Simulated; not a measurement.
# GdMgNi₄: magnetic order against temperature

GdMgNi₄, cubic, space group F4̄3m (No. 216); a = 6.963 Å. Classical Heisenberg spins (512 of them), simulated by Monte Carlo with exchange couplings computed with PBEsol with a Hubbard term (U − J = 6.0 eV on Gd, a chosen value on which the result depends).

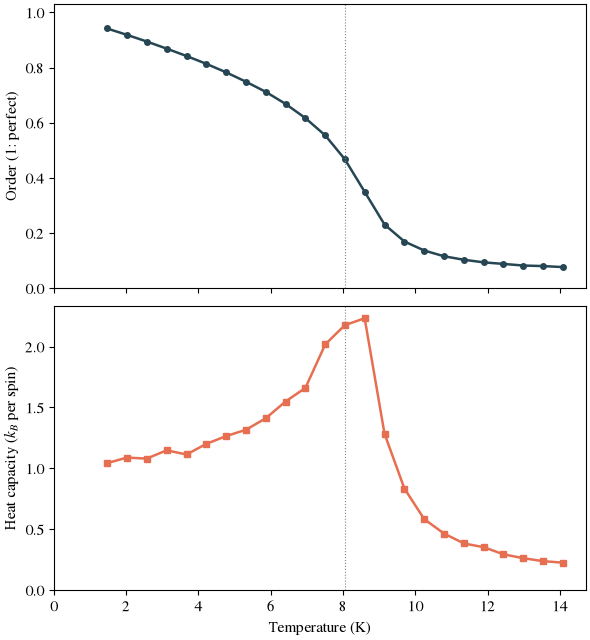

The heat capacity peaks near 8.1 K, where the ferromagnetic order breaks down; the grid of temperatures makes this uncertain by some 0.6 K. Mean-field theory with the same couplings puts the transition at 11.8 K, about 50 % higher, because it leaves out the fluctuations of neighbouring spins. Couplings and temperature belong to the order that was computed; the real material may order differently. Above the peak a little order remains because the simulated piece of crystal is finite, and the scatter of the points is statistical. Towards low temperature the heat capacity tends to one k_B per spin, not to zero: the spins are classical vectors.

Whether GdMgNi₄ takes this structure at room conditions isn't tested here.

Cost of the run (SCF, exchange couplings and bands, from a saved state, PBEsol+U, spin-polarised, GdMgNi4, 6 atoms, k-mesh 8×8×8, cutoff 420 eV): 16 min of wall time on 4 threads of Arm Neoverse V1, shared host. The earlier runs whose files it reads are not counted.
